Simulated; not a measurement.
# Relaxation around Mo on the Al site in Al₂O₃

Mo on the Al site in Al₂O₃, a crystal with space group R3̄c: neutral, in a supercell of 80 atoms whose total spin moment was set to 1 μB. The atoms were relaxed with PBEsol.

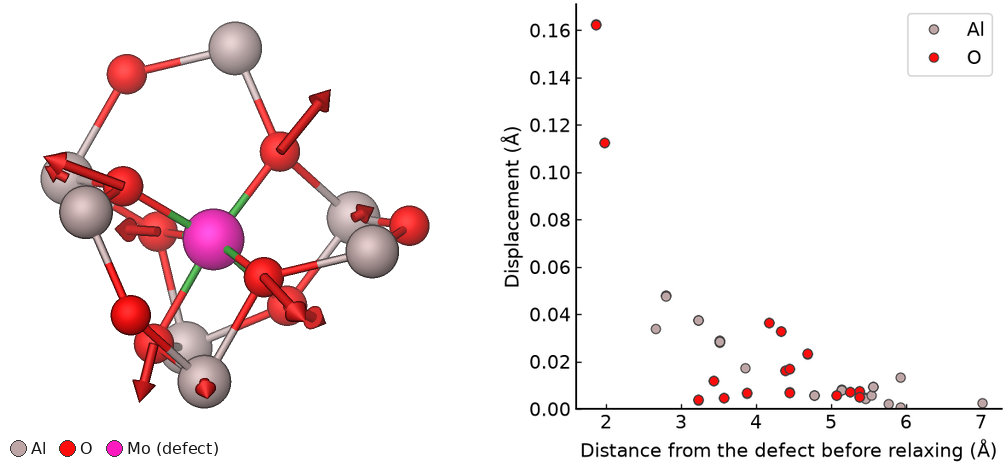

Left: the surroundings of the defect before relaxing, with arrows 9 times as long as the displacements. Right: how far each other atom moves.

The nearest neighbours of the Mo atom are six O. Their distance from it grows from 1.92 to 2.05 Å on average. The largest displacement of another atom is 0.16 Å; beyond 4.8 Å, half the shortest distance between a defect and its periodic image, no atom moves by more than 0.02 Å.

Cost of the run (relaxation of atoms, PBEsol, spin-polarised, Al31MoO48, 80 atoms, k-mesh 1×1×1, cutoff 420 eV): 2.7 min of wall time on 4 threads of Arm Neoverse V2, shared host.
